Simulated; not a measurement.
# Sr2CaN2 sheet: optical absorption, part 2 of 2

Aim: how much light one layer of Sr2CaN2 absorbs, and at which energies.

DFT, PBE, plane-wave PAW, default files, scalar-relativistic, independent-particle optical response without local fields.

So far: Set-up; Relaxation.

## (3) Ground state and bands

The self-consistent density comes first; it also tells whether there is a gap, which decides the occupations and the need for a Drude term.

This step: DFT, PBE, plane-wave PAW, default files, scalar-relativistic, ground state.

The cell differs from the one that the last finished run ended in (c 34.565 → 20.340 Å).

Contents of input.yaml:

```yaml
crystal:
  lattice:
    - [3.8002379937, -2.9e-09, 0.0]
    - [-5.7003569881, 3.2911026473, 0.0]
    - [0.0, 0.0, 20.34]
  atoms:
    - { symbol: Sr, position: [0.0, 0.0, 0.6311841816] }
    - { symbol: Sr, position: [0.0, 0.3333333333, 0.3688158184] }
    - { symbol: Ca, position: [0.0, 0.6666666667, 0.5] }
    - { symbol: "N", position: [0.0, 0.0, 0.4235535567] }
    - { symbol: "N", position: [0.0, 0.3333333333, 0.5764464433] }
kpoints:
  mp_grid: { grid: [14, 14, 1] }
  band_path:
    path:
      - [0.0, 0.0, 0.0]
      - [0.5, -0.5, 0.0]
      - [0.33333333, 0.0, 0.0]
      - [0.0, 0.0, 0.0]
    npoints: 20
scf:
  occupations: { method: fermi_dirac, width: 0.05 }
  n_extra_bands: 9
hamiltonian:
  xc: pbe
  pseudopotentials: { kind: paw }
output:
  forces: true
  stress: true
  populations: true
  write_bands: true
```

Started as:

```bash
> dft run input.yaml --threads 4 --pin off --max-ram 8192MiB --backend cpu --events-out ev --progress --plain --runs-dir out
```

Numbers of over 12 decimals in the logs are rounded to 6 here.

What it wrote:

```text
[...]
Crystal: 5 atoms, lattice volume = 254.392 Å³
Basis set: ecut = 420 eV, 4975 PW (Γ), exchange–correlation on 54×90×288 points (8 copies of the dense FFT grid, shifted against one another)
Bands: 29, of which v1, the nominal top of the filled ones, is band 20 counted from 1 (19 counted from 0)
Symmetry: 12 space group operations
[...]
k-points: 24 of 196
[...]
SCF iter   1: F=—  HF=-9675.705099 eV  |F-HF|=—  |Δ(HF+E_count)|=         —  Δρ=3.77e-3  dr2=4.40e-1  ethr=1.77e-3  ⟨swp⟩=11.5  Hψ=4951  notcnv=0  defer=15
[...]
SCF iter  10: F=-9675.663244 eV  HF=-9675.663244 eV  |F-HF|=1.09e-8  |Δ(HF+E_count)|=   1.19e-7  Δρ=1.19e-6  dr2=1.25e-8  ethr=2.50e-10  ⟨swp⟩=13.4  Hψ=4024  notcnv=0
SCF 1 converged in 10 iterations: F = -9675.663244 eV  dr2 = 1.25e-8
[...]
NSCF: frozen V_eff on 61 k-points
SCF converged after 10 iterations
Free energy (F): -9675.663244 eV
[...]
Internal energy: -9675.644450 eV  (E = F + TS)
E sigma→0 (E₀):  -9675.653847 eV
Entropy (-TS):   -0.018793 eV (-3.759 meV/atom)
Fermi energy:    1.998577 eV
[...]
--- Forces (eV/Å), atoms counted from 1 ---
  atom   1  Sr     0.00000000     0.00000000    -0.00211325
  atom   2  Sr     0.00000000    -0.00000000     0.00211325
  atom   3  Ca     0.00000000     0.00000000     0.00000000
  atom   4  N      0.00000000     0.00000000    -0.00171370
  atom   5  N     -0.00000000    -0.00000000     0.00171370
  max |Σ_I F_I| component: 7.86e-17 eV/Å
--- Stress (GPa, compression-positive) ---
       -0.016853      -0.000000      -0.000000
        0.000000      -0.016853       0.000000
       -0.000000       0.000000      -0.005590
  P = ⅓ Tr σ = -0.0131 GPa (-0.131 kbar)
--- Band table (eV; the first three rows and the last of 24) ---
  k-point 0: bands = [... 16 lower, 1.3264, 1.3264, 1.6412, 1.7435, 1.7435, 2.1378, 3.7121, 4.4921, ... 5 higher]
  k-point 1: bands = [... 16 lower, 1.3493, 1.3759, 1.4382, 1.7532, 1.9407, 2.1778, 3.8025, 4.5526, ... 5 higher]
  k-point 2: bands = [... 16 lower, 1.1110, 1.4110, 1.5734, 1.7770, 2.1766, 2.3044, 4.0425, 4.7288, ... 5 higher]
  k-point 23: bands = [... 16 lower, 1.3356, 1.4528, 1.6227, 1.7232, 4.3379, 4.3747, 4.8775, 4.9341, ... 5 higher]
--- Löwdin populations: 5 sites ---
  site symbol       q [e]
     0     Sr      8.5540
     1     Sr      8.5540
     2     Ca      8.4855
     3      N      6.6245
     4      N      6.6245
  spilling = 0.028938 (of n_electrons = 40.000000)
```

Wall time 5.1 s (4 threads of Intel Xeon Platinum 8488C (Sapphire Rapids), shared host); peak memory 0.76 GiB.

The column dr2 measures how far the density is from self-consistency, as an energy; F and HF (Harris–Foulkes) agree once it is small.

This step gave:

```
free energy         : -9675.6632 eV
Fermi energy        : 1.999 eV
electrons           : 40
symmetry operations : 12
gap on the path     : 0 eV
```

There are states at the Fermi level within the smearing, so the occupations stay smeared and the carriers get a Drude term.

Electronic bands along the path, in eV, zero at the Fermi level; # counts the bands kept:

```tsv
point	#5	#6	#7	#8	#9	#10	#11	#12
Γ	-0.67	-0.67	-0.36	-0.26	-0.26	0.14	1.71	2.49
M	-0.52	-0.35	-0.19	-0.12	1.95	1.95	2.62	2.95
K	-0.67	-0.55	-0.32	-0.32	2.36	2.42	2.90	2.90
Γ	-0.67	-0.67	-0.36	-0.26	-0.26	0.14	1.71	2.49
```

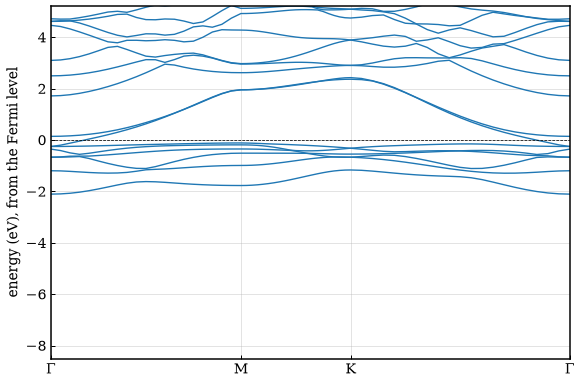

Electronic bands along the path.

## (4) Spectrum

With the density converged, the vertical transitions are summed over the zone.

This step: DFT, PBE, plane-wave PAW, default files, scalar-relativistic, independent-particle optical response without local fields.

input.yaml, the sections that differ from step 3:

```yaml
kpoints:
  mp_grid: { grid: [18, 18, 1] }
scf:
  occupations: { method: fermi_dirac, width: 0.1 }
output:
  optics:
    e_range: [0, 20]
    de: 0.05
    sigma: 0.1
    drude_damping: 0.05
    nscf_kmesh: { grid: [27, 27, 1] }
    bands: { spectra_wanted_up_to: 20 }
# crystal, hamiltonian: as in step 3
```

What it wrote:

```text
[...]
Crystal: 5 atoms, lattice volume = 254.392 Å³
Basis set: ecut = 420 eV, 4975 PW (Γ)
Bands: 25, of which v1, the nominal top of the filled ones, is band 20 counted from 1 (19 counted from 0)
Symmetry: 12 space group operations
[...]
k-points: 37 of 324
[...]
SCF iter   1: F=—  HF=-9675.718727 eV  |F-HF|=—  |Δ(HF+E_count)|=         —  Δρ=3.15e-3  dr2=3.13e-1  ethr=1.77e-3  ⟨swp⟩=10.5  Hψ=6167  notcnv=0
[...]
SCF iter  14: F=-9675.692520 eV  HF=-9675.692520 eV  |F-HF|=5.46e-12  |Δ(HF+E_count)|=  3.64e-12  Δρ=9.04e-9  dr2=4.89e-13  ethr=1.00e-12  ⟨swp⟩=3.5  Hψ=2343  notcnv=0
SCF 1 converged in 14 iterations: F = -9675.692520 eV  dr2 = 4.89e-13
[...]
output.optics: what the bands over the 129 summed would add to eps1, eps2 and the energy-loss function is held between a lower and an upper bound (5 Lanczos steps). eps1, eps2 and their loss function (loss_summed_bands) are given on every row as the summed bands alone make them. Along an axis, on a row where the two bounds hold the loss function to about 1 % of the greater of itself and 0.5 % of |1/eps|, its cell (loss_completed) is given, with the completed eps1 and eps2 that it is formed of (a cell that is left empty reads nan in the table and null in the record). The two bounds hold it so along every axis on all 400 rows up to 20.000 eV. [rest of the remark cut]
SCF converged after 14 iterations
Free energy (F): -9675.692520 eV
[...]
Internal energy: -9675.612745 eV  (E = F + TS)
E sigma→0 (E₀):  -9675.652633 eV
Entropy (-TS):   -0.079775 eV (-15.955 meV/atom)
Fermi energy:    1.983679 eV
[...]
--- Band table (eV; the first three rows and the last of 37) ---
  k-point 0: bands = [... 16 lower, 1.1910, 1.1910, 1.5864, 1.6084, 1.6084, 2.0654, 3.7209, 4.4874, ... 1 higher]
  k-point 1: bands = [... 16 lower, 1.2050, 1.2414, 1.3740, 1.6143, 1.8022, 2.0902, 3.7771, 4.5237, ... 1 higher]
  k-point 2: bands = [... 16 lower, 1.1205, 1.2443, 1.3758, 1.6301, 1.9945, 2.1671, 3.9315, 4.6308, ... 1 higher]
  k-point 36: bands = [... 16 lower, 1.1951, 1.3127, 1.5441, 1.5441, 4.2760, 4.3405, 4.8241, 4.8241, ... 1 higher]
```

Wall time 3.6 min (4 threads); peak memory 3.3 GiB.

Numbers from this step:

| Item | Value |
| --- | --- |
| strongest absorbance peak | 7.230 eV |
| peak absorbance | 14.38 % |
| bands summed | 129 |
| spectra valid up to | 28.42 eV |
| program's estimate of the k-sum error in Im epsilon | 0.06 % |
| electrons in the f-sum | 31.65 |

The absorbance of the free sheet, E ∥ x or y has structure finer than the step of the table below, so its rows give means over 1 eV, whole bins alone (the curve runs from 0.3 to 20 eV). Peaks (eV: height): 3.0: 9.24, 3.6: 13.1, 6.3: 10.3, 7.2: 14.3, 8.7: 10.8, 13.8: 5.23, 19.1: 12.8.

Absorbance of the free sheet, E ∥ x or y against photon energy; means over each step:

```tsv
photon energy (eV)	absorbance of the free sheet, E ∥ x or y (%)
1	2.64
2	3.69
3	7.01
4	9.43
5	6.86
6	9.32
7	11.0
8	10.4
9	8.32
10	4.86
11	4.04
12	3.65
13	3.90
14	4.60
15	4.35
16	3.73
17	3.08
18	4.55
19	9.31
```

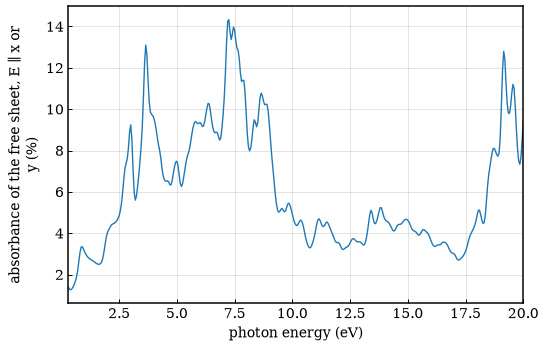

Absorbance of the free sheet, E ∥ x or y, plotted against photon energy.

The Im polarisability per area, E ∥ x or y has structure finer than the step of the table below, so its rows give means over 1 eV, whole bins alone (the curve runs from 0.3 to 20 eV). Peaks (eV: height): 0.8: 6.35, 3.0: 5.35, 3.6: 6.53, 7.2: 3.65, 19.1: 1.21.

Table of Im polarisability per area, E ∥ x or y by photon energy; means over each step:

```tsv
photon energy (eV)	Im polarisability per area, E ∥ x or y (Å)
1	4.47
2	2.98
3	3.98
4	4.20
5	2.32
6	2.70
7	2.78
8	2.32
9	1.61
10	0.806
11	0.601
12	0.497
13	0.490
14	0.543
15	0.477
16	0.381
17	0.294
18	0.416
19	0.853
```

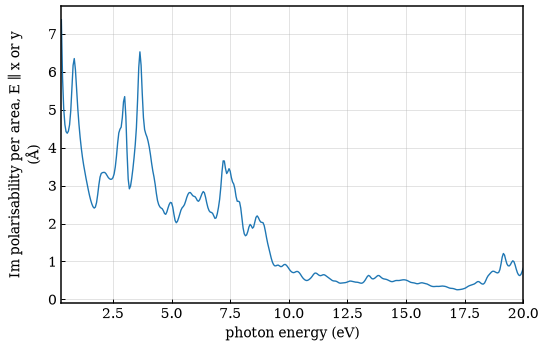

Im polarisability per area, E ∥ x or y, plotted against photon energy.

Table of Re polarisability per area, E ∥ x or y by photon energy:

```tsv
photon energy (eV)	Re polarisability per area, E ∥ x or y (Å)
1	2.23
2	3.64
3	1.94
4	-0.0732
5	0.429
6	0.472
7	0.907
8	-1.42
9	-1.53
10	-0.886
11	-0.349
12	-0.357
13	-0.121
14	-0.151
15	-0.0965
16	-0.0501
17	0.122
18	0.423
19	0.639
20	0.195
```

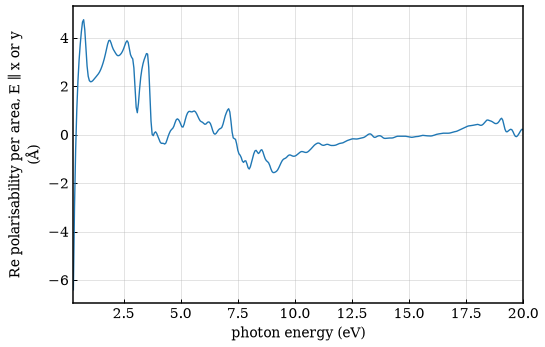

Re polarisability per area, E ∥ x or y against photon energy.

## (5) What came out

```json
{
  "gap on the path": "0 eV",
  "strongest absorbance peak": "7.23 eV",
  "peak absorbance": "14.4 %"
}
```

**Reading.** At this level (PBE, independent particles) the Sr2CaN2 sheet is metallic or nearly so and absorbs 4.5 % of green light at normal incidence. In the base run the highest peak of the absorbance, the carriers’ rise at the lowest energies apart, is 14.4 % of normally incident light, at 7.23 eV (E ∥ x, up to 20 eV). In the base run ε includes the program's bounded estimate of what the bands above those summed add. The carriers' damping of 0.05 eV is typed, not computed; it shapes the response at the lowest energies. In the base run the cell is 20.3 Å high, and the in-plane polarisability is (ε − 1) times that height over 4π; a run in another cell uses its own height. Bands touch or overlap by little at this level, so the carriers are few and their weight hangs on smearing, mesh and functional. The Fermi-Dirac width of 0.1 eV acts as an electron temperature of 1200 K in the carriers' term. Besides steps told in other documents, this task had 1 step that ran out of time; those not told in a step above aren't shown.

[Logs are printed without paths, hosts, clocks, repeated set-up lines and the standing remarks that a program may print on its own settings, such as how far it seeks lower states.]

[Hosts, paths, dates, database ids (printed as entryN), source tags and the programs' standing remarks are cut or masked in the printed files.]
